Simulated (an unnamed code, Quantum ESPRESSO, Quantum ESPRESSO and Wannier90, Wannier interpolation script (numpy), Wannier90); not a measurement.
**Spin Hall response of OsRu**

Aim: the intrinsic spin Hall conductivity of OsRu and its change with filling.

Program: Quantum ESPRESSO and Wannier90. Level of theory: PBE, plane waves, spinors with spin–orbit coupling; Wannier interpolation. Results are calculated unless marked as measured.

## 1. Starting point

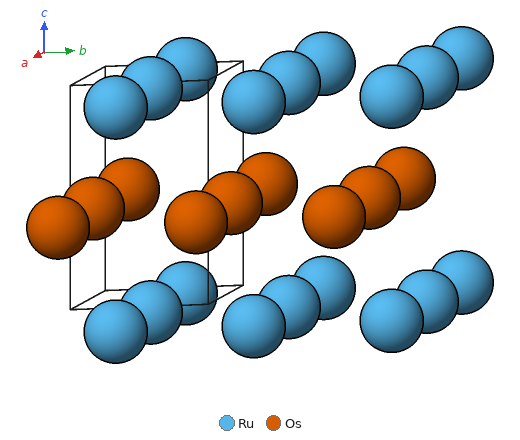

The starting structure, seen slightly off an axis (ruthenium blue, osmium orange). 3×3×1 cells are drawn. Some periodic images of atoms are drawn too.

The cell is taken from the Materials Project. The cell comes from a database of computed structures and need not be a phase that has been made.

## 2. Self-consistent run

A spin Hall current needs spin–orbit coupling here, so the states are spinors from the start. The run fixes the density and the energy scale for the windows of the Wannier step.

scf.in reads:

```
&control
  calculation = 'scf', prefix = 'w', outdir = './tmp', pseudo_dir = './pseudo'
/
&system
  ibrav = 0, nat = 2, ntyp = 2
  ecutwfc = 71
  occupations = 'smearing', smearing = 'fd', degauss = 0.003675
  nbnd = 55
  noncolin = .true., lspinorb = .true.
/
&electrons
  conv_thr = 1e-09, mixing_beta = 0.1, mixing_mode = 'TF', electron_maxstep = 100
/
CELL_PARAMETERS angstrom
 2.72701046 0.00000000 0.00000000
 -1.36350523 2.36166033 0.00000000
 0.00000000 0.00000000 4.30032006
ATOMIC_SPECIES
 Ru 1.0 Ru.upf
 Os 1.0 Os.upf
ATOMIC_POSITIONS crystal
 Ru 0.33333333 0.66666667 0.00000000
 Os 0.66666667 0.33333333 0.50000000
K_POINTS automatic
 9 9 5 0 0 0
```

Launch:

```sh
OMP_NUM_THREADS=1 mpirun -n 2 pw.x -nk 2 -in scf.in > scf.out
```

Log:

```text
[excerpt: banner, timings and solver notes left out]
Program PWSCF v.7.5 starts
     bravais-lattice index     =            0
     lattice parameter (alat)  =       5.1533  a.u.
     unit-cell volume          =     186.8967 (a.u.)^3
     number of atoms/cell      =            2
     number of atomic types    =            2
     number of electrons       =        32.00
     number of Kohn-Sham states=           55
     kinetic-energy cutoff     =      71.0000  Ry
     charge density cutoff     =     284.0000  Ry
     scf convergence threshold =      1.0E-09
     mixing beta               =       0.1000
     number of iterations used =            8  TF        mixing
     Exchange-correlation= PBE
                           (   1   4   3   4   0   0   0)
     Non magnetic calculation with spin-orbit
     celldm(1)=   5.153303  celldm(2)=   0.000000  celldm(3)=   0.000000
     celldm(4)=   0.000000  celldm(5)=   0.000000  celldm(6)=   0.000000
     crystal axes: (cart. coord. in units of alat)
               a(1) = (   1.000000   0.000000   0.000000 )
               a(2) = (  -0.500000   0.866025   0.000000 )
               a(3) = (   0.000000   0.000000   1.576936 )
     reciprocal axes: (cart. coord. in units 2 pi/alat)
               b(1) = (  1.000000  0.577350 -0.000000 )
               b(2) = (  0.000000  1.154701  0.000000 )
               b(3) = (  0.000000 -0.000000  0.634141 )
     PseudoPot. # 1 for Ru read from file:
     ./pseudo/Ru.upf
     Pseudo is Norm-conserving + core correction, Zval = 16.0
     Generated using ONCVPSP code by D. R. Hamann
     PseudoPot. # 2 for Os read from file:
     ./pseudo/Os.upf
     Pseudo is Norm-conserving + core correction, Zval = 16.0
     Generated using ONCVPSP code by D. R. Hamann
     atomic species   valence    mass     pseudopotential
     Ru               16.00     1.00000     Ru( 1.00)
     Os               16.00     1.00000     Os( 1.00)
     12 Sym. Ops. (no inversion) found
   Cartesian axes
     site n.     atom                  positions (alat units)
         1        Ru     tau(   1) = (  -0.0000000   0.5773503   0.0000000  )
         2        Os     tau(   2) = (   0.5000000   0.2886751   0.7884678  )
     number of k points=    36  Fermi-Dirac smearing, width (Ry)=  0.0037
                       cart. coord. in units 2pi/alat
        k(    1) = (   0.0000000   0.0000000   0.0000000), wk =   0.0024691
        k(    2) = (   0.0000000   0.0000000   0.1268283), wk =   0.0049383
[... cut ...]
   -17.9087 -17.9087 -17.7356 -17.7090 -17.2494 -17.2077 -17.1551 -17.1323
    18.7616  18.8704  19.8086  20.0025  20.0745  20.1294  20.5859  20.6393
    21.5016  21.7629  21.8426  21.8555  23.6677  23.7359  25.7632  26.0300
    26.1388  26.3411  26.6594  26.7118  30.2822  30.3171  31.7990  31.8818
    31.8854  32.0735  38.1754  38.8827  39.2947  39.6532  39.8646  40.2661
    40.6425  40.6546  40.7883  40.9364  41.1648  41.5054  49.9067
          k = 0.3333 0.5774 0.1268 (  1902 PWs)   bands (ev):
   -61.4169 -61.4169 -48.0916 -48.0916 -29.9044 -29.9025 -20.5790 -20.5717
   -17.9615 -17.8909 -17.7887 -17.6917 -17.2405 -17.1602 -17.1514 -17.0923
    19.0690  19.1955  19.6785  19.9251  19.9399  19.9555  20.6178  20.6844
    21.4703  21.7045  21.8763  21.8975  23.5328  23.6116  25.4564  25.6093
    25.9903  26.1040  26.3986  26.4574  30.7061  30.7456  32.2749  32.4889
    32.9108  33.0458  36.8306  36.8335  37.9227  38.0453  38.5959  39.0440
    41.7535  42.0527  42.5579  42.9835  43.2315  43.3516  49.5444
          k = 0.3333 0.5774 0.2537 (  1887 PWs)   bands (ev):
   -61.4169 -61.4169 -48.0915 -48.0915 -29.9064 -29.9028 -20.5994 -20.5748
   -18.0048 -17.8995 -17.8578 -17.6641 -17.2412 -17.1452 -17.0846 -17.0321
    19.4840  19.6406  19.7165  19.7481  19.8826  20.0264  20.5075  20.6269
    21.5248  21.5572  21.9361  22.0520  23.3301  23.4638  24.0726  24.1261
    26.0089  26.1871  26.5038  26.5354  31.9984  32.0953  33.1958  33.5150
    34.3688  34.4227  34.9337  34.9961  36.5188  36.6948  37.0236  37.3544
    44.0828  44.4273  44.4827  44.8459  45.0119  45.0457  47.3937
     the Fermi energy is    24.9633 ev
!    total energy              =    -404.90698211 Ry
     estimated scf accuracy    <          9.2E-11 Ry
     smearing contrib. (-TS)   =      -0.00094691 Ry
     internal energy E=F+TS    =    -404.90603520 Ry
     The total energy is F=E-TS. E is the sum of the following terms:
     one-electron contribution =     -54.75710730 Ry
     hartree contribution      =      51.24907160 Ry
     xc contribution           =     -75.59358065 Ry
     ewald contribution        =    -325.80441884 Ry
     convergence has been achieved in  14 iterations
     XML data file, charge density, pseudopotentials, collected wavefunctions
     Called by init_run:
     Called by electrons:
     Called by c_bands:
     Called by *egterg:
     Called by h_psi:
                                        0.00s GPU  (     819 calls)
     General routines
     Parallel routines
=------------------------------------------------------------------------------=
   JOB DONE.
=------------------------------------------------------------------------------=
=------------------------------------------------------------------------------=
   JOB DONE.
=------------------------------------------------------------------------------=
```

Elapsed: 72 s, on 2 MPI ranks of Arm Neoverse V2, shared host; 2.4 min of CPU time.

This step gave:

| Quantity | Value |
| --- | --- |
| Fermi energy | 24.96 eV |

The run, held to time reversal, converged; its Fermi energy lies at 24.96 eV on this program's zero.

## 3. States along a path

A path that lies mostly off the mesh serves as the test of the interpolation.

bands.in reads:

```
&control
  calculation = 'bands', prefix = 'w', outdir = './tmp', pseudo_dir = './pseudo', verbosity = 'low'
/
&system
  ibrav = 0, nat = 2, ntyp = 2
  ecutwfc = 71
  occupations = 'smearing', smearing = 'fd', degauss = 0.003675
  nbnd = 55
  noncolin = .true., lspinorb = .true.
/
&electrons
  conv_thr = 1e-09, mixing_beta = 0.1, mixing_mode = 'TF', electron_maxstep = 100, diago_full_acc = .true.
/
CELL_PARAMETERS angstrom
 2.72701046 0.00000000 0.00000000
 -1.36350523 2.36166033 0.00000000
 0.00000000 0.00000000 4.30032006
ATOMIC_SPECIES
 Ru 1.0 Ru.upf
 Os 1.0 Os.upf
ATOMIC_POSITIONS crystal
 Ru 0.33333333 0.66666667 0.00000000
 Os 0.66666667 0.33333333 0.50000000
K_POINTS crystal_b
6
 0.00000000 0.00000000 0.00000000 10
 0.50000000 0.00000000 0.00000000 10
 0.33333333 0.33333333 0.00000000 10
 0.00000000 0.00000000 0.00000000 10
 0.00000000 0.00000000 0.50000000 10
 0.50000000 0.00000000 0.50000000 10
```

Launch:

```sh
OMP_NUM_THREADS=1 mpirun -n 2 pw.x -nk 2 -in bands.in > bands.out
```

Log:

```text
[excerpt: banner, timings and solver notes left out]
[banner, memory and clock lines left out]
     bravais-lattice index     =            0
     lattice parameter (alat)  =       5.1533  a.u.
     unit-cell volume          =     186.8967 (a.u.)^3
     number of atoms/cell      =            2
     number of atomic types    =            2
     number of electrons       =        32.00
     number of Kohn-Sham states=           55
     kinetic-energy cutoff     =      71.0000  Ry
     charge density cutoff     =     284.0000  Ry
     Exchange-correlation= PBE
[...]
-61.4245 -61.4245 -48.1037 -48.1037 -29.8860 -29.8860 -20.5734 -20.5734
   -17.9907 -17.9907 -17.6573 -17.6573 -17.1843 -17.1843 -16.9485 -16.9485
    17.8336  17.8336  18.3481  18.3481  19.8135  19.8135  20.1624  20.1624
    23.5572  23.5572  23.8668  23.8668  24.8033  24.8033  25.2432  25.2432
    26.3878  26.3878  27.3488  27.3488  27.9495  27.9495  28.3462  28.3462
    33.9012  33.9012  35.4759  35.4759  40.8312  40.8312  41.1926  41.1926
    41.5493  41.5493  42.6627  42.6627  46.2866  46.2866  46.3525
     XML data file, pseudopotentials, collected wavefunctions
                                        0.00s GPU  (    1176 calls)
                                        0.00s GPU  (    1176 calls)
```

It took 56 s on 2 MPI ranks.

## 4. Non-self-consistent run

This interface needs every point of a uniform mesh, without symmetry, and many empty states for the outer window.

nscf.in reads:

```
&control
  calculation = 'nscf', prefix = 'w', outdir = './tmp', pseudo_dir = './pseudo', verbosity = 'low'
/
&system
  ibrav = 0, nat = 2, ntyp = 2
  ecutwfc = 71
  occupations = 'smearing', smearing = 'fd', degauss = 0.003675
  nbnd = 90
  noncolin = .true., lspinorb = .true.
  nosym = .true., noinv = .true.
/
&electrons
  conv_thr = 1e-09, mixing_beta = 0.1, mixing_mode = 'TF', electron_maxstep = 100, diago_full_acc = .true.
/
CELL_PARAMETERS angstrom
 2.72701046 0.00000000 0.00000000
 -1.36350523 2.36166033 0.00000000
 0.00000000 0.00000000 4.30032006
ATOMIC_SPECIES
 Ru 1.0 Ru.upf
 Os 1.0 Os.upf
ATOMIC_POSITIONS crystal
 Ru 0.33333333 0.66666667 0.00000000
 Os 0.66666667 0.33333333 0.50000000
K_POINTS crystal
108
 0.0000000000 0.0000000000 0.0000000000 0.00925926
 0.0000000000 0.0000000000 0.3333333333 0.00925926
 0.0000000000 0.0000000000 0.6666666667 0.00925926
 ... (the rest of the uniform mesh)
```

Launch:

```sh
OMP_NUM_THREADS=1 mpirun -n 2 pw.x -nk 2 -in nscf.in > nscf.out
```

Log:

```text
[excerpt: banner, timings and solver notes left out]
[banner, memory and clock lines left out]
     bravais-lattice index     =            0
     lattice parameter (alat)  =       5.1533  a.u.
     unit-cell volume          =     186.8967 (a.u.)^3
     number of atoms/cell      =            2
     number of atomic types    =            2
     number of electrons       =        32.00
     number of Kohn-Sham states=           90
     kinetic-energy cutoff     =      71.0000  Ry
     charge density cutoff     =     284.0000  Ry
[...]
Dense  grid:    15049 G-vectors     FFT dimensions: (  27,  27,  45)
     The potential is recalculated from file :
     ./tmp/w.save/charge-density
     Starting wfcs are   40 randomized atomic wfcs +   50 random wfcs
     Band Structure Calculation
     End of band structure calculation
     Number of k-points >= 100: set verbosity='high' to print the bands.
     the Fermi energy is    24.8647 ev
     (compare with:    24.9633 eV, computed in scf)
     XML data file, pseudopotentials, collected wavefunctions
                                        0.00s GPU  (    1914 calls)
                                        0.00s GPU  (    1914 calls)
```

The job ended after 3.9 min (2 MPI ranks; 7.8 min of CPU time).

## 5. The interface to Wannier90

Overlaps between neighbouring points give spreads and the position operator; the spin matrices serve the spin current.

pw2wan.in reads:

```
&inputpp
  outdir = './tmp', prefix = 'w', seedname = 'w'
  write_mmn = .true., write_amn = .true., write_spn = .true., spn_formatted = .true.
/
```

Launch:

```sh
OMP_NUM_THREADS=1 mpirun -n 2 pw2wannier90.x -in pw2wan.in > pw2wannier90.out
```

Log:

```text
[excerpt: banner, timings and solver notes left out]
[banner, memory and clock lines left out]
     Reading nscf_save data
     ./tmp/w.save/
     IMPORTANT: XC functional enforced from input :
     Exchange-correlation= PBE
                           (   1   4   3   4   0   0   0)
     Any further DFT definition will be discarded
     Please, verify this is what you really want
     Reading collected, re-writing distributed wavefunctions
      Spin CASE ( non-collinear )
  Wannier mode is: standalone
  -----------------
  *** Reading nnkp
  -----------------
[...]
-0.000005    0.577353    0.000000  1  1  1    1.000000
[... cut ...]
  *** Compute  A projections
  Number of local k points =      108
  AMN calculated
  ---------------
  *** Compute  M
  ---------------
  Number of local k points =      108
  MMN calculated
  ------------------
  *** Compute  Spin
  ------------------
  Number of local k points =      108
  SPIN calculated
  *** Orbital terms are not computed
  *** SHC terms are not computed
  ----------------
  *** Write bands
  ----------------
  *** Plot info is not printed
  *** Parity info is not printed
  ------------
  *** Stop pp
  ------------
     Internal routines:
     Internal routines:
```

It took 55 s on 2 MPI ranks; 1.8 min of CPU time.

## 6. Wannier90

The subspace is chosen for smoothness across the zone with the frozen states kept; with no localisation steps the functions are the projections of the trial orbitals on that subspace.

w.win reads:

```
num_wann = 36
num_bands = 74
exclude_bands = 1-16
dis_win_max = 69.71
dis_froz_max = 27.96
dis_num_iter = 40
dis_conv_tol = 1e-7
dis_mix_ratio = 0.8
num_iter = 0
conv_tol = 1e-6
conv_window = 4
num_print_cycles = 50
guiding_centres = true
spinors = true
spn_formatted = true
write_u_matrices = true
begin projections
f=0.333333,0.666667,0.000000:s;p;d
f=0.666667,0.333333,0.500000:s;p;d
end projections
begin unit_cell_cart
ang
 2.72701046 0.00000000 0.00000000
 -1.36350523 2.36166033 0.00000000
 0.00000000 0.00000000 4.30032006
end unit_cell_cart
begin atoms_frac
Ru 0.33333333 0.66666667 0.00000000
Os 0.66666667 0.33333333 0.50000000
end atoms_frac
mp_grid = 6 6 3
begin kpoints
 0.0000000000 0.0000000000 0.0000000000
 0.0000000000 0.0000000000 0.3333333333
 0.0000000000 0.0000000000 0.6666666667
 ... (the rest of the uniform mesh)
end kpoints
```

Launch:

```sh
OMP_NUM_THREADS=1 mpirun -n 2 wannier90.x w > wannier90.out
```

Log:

```text
[excerpt: banners, tables of k-points and intermediate centres left out]
                                    SYSTEM
                                    ------
                              Lattice Vectors (Ang)
                    a_1     2.727010   0.000000   0.000000
                    a_2    -1.363505   2.361660   0.000000
                    a_3     0.000000   0.000000   4.300320
                   Unit Cell Volume:      27.69523  (Ang^3)
                        Reciprocal-Space Vectors (Ang^-1)
                    b_1     2.304056   1.330247  -0.000000
                    b_2     0.000000   2.660495   0.000000
                    b_3     0.000000  -0.000000   1.461097
 *----------------------------------------------------------------------------*
 |   Site       Fractional Coordinate          Cartesian Coordinate (Ang)     |
 +----------------------------------------------------------------------------+
 | ru   1   0.33333   0.66667   0.00000   |   -0.00000   1.57444   0.00000    |
 | os   1   0.66667   0.33333   0.50000   |    1.36351   0.78722   2.15016    |
 *----------------------------------------------------------------------------*
                                ------------
                                K-POINT GRID
[... cut ...]
  WF centre and spread   18  (  0.000005,  1.573186,  0.000000 )     0.79876760
  WF centre and spread   19  (  1.363498,  0.787224,  2.150160 )     1.97380414
  WF centre and spread   20  (  1.363498,  0.787224,  2.150160 )     1.97380414
  WF centre and spread   21  (  1.363511,  0.787217,  2.150160 )     2.16392963
  WF centre and spread   22  (  1.363511,  0.787217,  2.150160 )     2.16392963
  WF centre and spread   23  (  1.363513,  0.764934,  2.150160 )     2.12834563
  WF centre and spread   24  (  1.363513,  0.764934,  2.150160 )     2.12834563
  WF centre and spread   25  (  1.363509,  0.811049,  2.150160 )     2.12842969
  WF centre and spread   26  (  1.363509,  0.811049,  2.150160 )     2.12842969
  WF centre and spread   27  (  1.363505,  0.787220,  2.150160 )     0.88484543
  WF centre and spread   28  (  1.363505,  0.787220,  2.150160 )     0.88484543
  WF centre and spread   29  (  1.363499,  0.762721,  2.150160 )     0.91502316
  WF centre and spread   30  (  1.363499,  0.762721,  2.150160 )     0.91502316
  WF centre and spread   31  (  1.363506,  0.812062,  2.150160 )     0.91502593
  WF centre and spread   32  (  1.363506,  0.812062,  2.150160 )     0.91502593
  WF centre and spread   33  (  1.363501,  0.784949,  2.150160 )     0.91215459
  WF centre and spread   34  (  1.363501,  0.784949,  2.150160 )     0.91215459
  WF centre and spread   35  (  1.363500,  0.789496,  2.150160 )     0.91215438
  WF centre and spread   36  (  1.363500,  0.789496,  2.150160 )     0.91215438
  Sum of centres and spreads ( 24.543102, 42.507922, 38.702881 )    50.52474132
         Spreads (Ang^2)       Omega I      =    29.422870918
        ================       Omega D      =     0.034211737
                               Omega OD     =    21.067658690
    Final Spread (Ang^2)       Omega Total  =    50.524741345
 Writing checkpoint file w.chk... done
 *---------------------------------------------------------------------------*
 |                               PLOTTING                                    |
 *---------------------------------------------------------------------------*
 *===========================================================================*
 *===========================================================================*
 All done: wannier90 exiting
```

Wannier90's subspace iteration was stopped at its cap, which is common practice; the check of the interpolation is the first test of the model.

This step gave:

```
gauge-invariant spread : 29.42 Å²
diagonal spread        : 0.03421 Å²
off-diagonal spread    : 21.07 Å²
total spread           : 50.52 Å²
```

(Part 1 of 3 ends here.)

[Logs and program files are shortened in this print: banners, set-up blocks, solver, clock and traceback lines can be left out without a mark of their own.]

[Logs are printed without paths, hosts, clocks, repeated set-up lines and the standing remarks that a program may print on its own settings, such as how far it seeks lower states.]

[Hosts, paths, dates, database ids (printed as entryN), source tags and the programs' standing remarks are cut or masked in the printed files.]

[Where a cell is said to come from a database of computed structures, the database is the Materials Project.]

[Lattice constants of own cells that a recipe calls measured were typed without a cited source.]
